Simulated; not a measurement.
# From response functions to U, by hand: EuAl2Ga2

What arithmetic lies between the response of the shell of EuAl2Ga2 and its U?

Main program and level: unnamed code; PBE, U by linear response; plane waves, U on orthogonalised atomic orbitals unless named otherwise, collinear spin, no spin–orbit coupling.

## 1. The starting structure

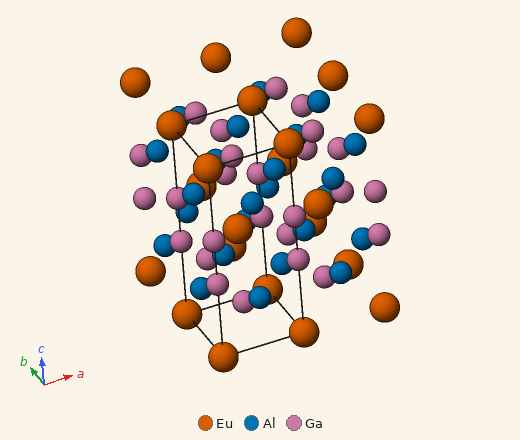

The cell as given, from a free direction (europium orange, aluminium blue, gallium pink). 2×2×1 cells are drawn. This picture shows the conventional cell, with its axes. Some periodic images of atoms are drawn too.

The cell comes from a database of computed structures, and need not be the one that the compound takes in experiment.

## 2. The response run

Input file input.yaml:

```yaml
crystal:
  lattice:
    - [-2.136152074, 2.136152074, 5.480605518]
    - [2.136152074, -2.136152074, 5.480605518]
    - [2.136152074, 2.136152074, -5.480605518]
  atoms:
    - { symbol: Eu, position: [0.0, 0.0, 0.0], spin: 7.6 }
    - { symbol: Al, position: [0.75, 0.25, 0.5] }
    - { symbol: Al, position: [0.25, 0.75, 0.5] }
    - { symbol: Ga, position: [0.61412168, 0.61412168, 0.0] }
    - { symbol: Ga, position: [0.38587832, 0.38587832, 0.0] }
magnetization:
  spin_polarized: true
kpoints:
  mp_grid: { grid: [10, 10, 10] }
hamiltonian:
  xc: pbe
  hubbard:
    sites: [{ species: Eu, l: f, u_eff: linear-response }]
    projectors: ortho-atomic
    lr: { qmesh: [2, 2, 2] }
scf:
  occupations: { method: fermi_dirac, width: 0.1 }
output:
  eigenvalues: true
```

Launch:

```bash
dft run input.yaml --threads 4 --pin off --max-ram 8192MiB --backend cpu --events-out ev --progress --plain --runs-dir out
```

Numbers of over 12 decimals in the logs are rounded to 6 here.

The log of the run:

```text
[...]
k-point 0 ↑: bands = [... 21 lower, 7.7340, 7.7704, 7.7756, 7.8966, 7.8966, 9.8334, 9.9058, 10.8190, ... 5 higher]
  k-point 1 ↑: bands = [... 21 lower, 7.7295, 7.7390, 7.7739, 7.7800, 7.9389, 9.2917, 9.8241, 10.8046, ... 5 higher]
  k-point 2 ↑: bands = [... 21 lower, 7.7177, 7.7613, 7.7646, 7.7801, 7.9157, 8.6094, 8.6109, 12.2638, ... 5 higher]
  k-point 101 ↓: bands = [... 21 lower, 11.2151, 11.2151, 11.4798, 13.1090, 13.4919, 14.6415, 14.6415, 14.7083, ... 5 higher]
Occupation matrices written to <dir>
[key lines of the parts left out:]
SCF converged after 17 iterations
Magnetization: 7.0963 μB (28.0482 up, 20.9518 down)
Free energy (F): -17409.206085 eV
Fermi energy:    10.326636 eV
```

It took 4.1 min on 4 threads of Arm Neoverse V2, shared host; peak memory 3.8 GiB; 16 min of CPU time.

The cell holds one Eu shell, so at each wavevector the bare response χ₀ and the screened one χ are single numbers (electrons per eV of shift):

| q (fractions) | weight | χ₀ | χ |
| --- | --- | --- | --- |
| 0 0 0 | 0.125 | -0.5562 | -0.1162 |
| 0 0 -0.5 | 0.25 | -0.7758 | -0.1151 |
| 0 -0.5 0 | 0.5 | -0.7691 | -0.1152 |
| -0.5 -0.5 -0.5 | 0.125 | -0.7684 | -0.115 |

## 3. U from the wavevectors

In the supercell that the mesh stands for, the matrices χ₀ and χ are diagonal in q. The on-site element of χ₀⁻¹ − χ⁻¹ is then the weighted mean of 1/χ₀(q) − 1/χ(q):

| q | 1/χ₀ | 1/χ | difference (eV) | × weight |
| --- | --- | --- | --- | --- |
| 0 0 0 | -1.798 | -8.606 | 6.808 | 0.851 |
| 0 0 -0.5 | -1.289 | -8.688 | 7.399 | 1.850 |
| 0 -0.5 0 | -1.300 | -8.681 | 7.380 | 3.690 |
| -0.5 -0.5 -0.5 | -1.301 | -8.696 | 7.394 | 0.924 |

The sum is U = 7.32 eV.

## 4. What came out

```json
{"U by hand": "7.32 eV", "the program's plain matrix element": "7.32 eV", "the U that it reports": "7.33 eV"}
```

In words: The hand sum gives 7.32 eV against the program's plain element of 7.32 eV. The point q = 0 alone, where all images are shifted together, would give 6.81 eV. Inverting the averaged responses instead, 1/⟨χ₀⟩ − 1/⟨χ⟩ = 7.33 eV, leaves out how a shift on one site moves its neighbours. U belongs to the state on which the response was measured and to the projectors (ortho-atomic); the state printed in the log is the closing SCF at the computed U.

2 further runs of the session are left out of this account and of its counts and ranges: runs hit by known faults of a program or its files, repeats, responses too ill-conditioned to give a U, cells squeezed past sense, harmless faults, or fits whose shells could not be counted again from the structure.

[Logs and program files are shortened in this print: banners, set-up blocks, solver, clock and traceback lines can be left out without a mark of their own.]

[Logs are printed without paths, hosts, clocks, repeated set-up lines and the standing remarks that a program may print on its own settings, such as how far it seeks lower states.]

[Hosts, paths, dates, database ids (printed as entryN), source tags and the programs' standing remarks are cut or masked in the printed files.]

[Where a cell is said to come from a database of computed structures, the database is the Materials Project.]
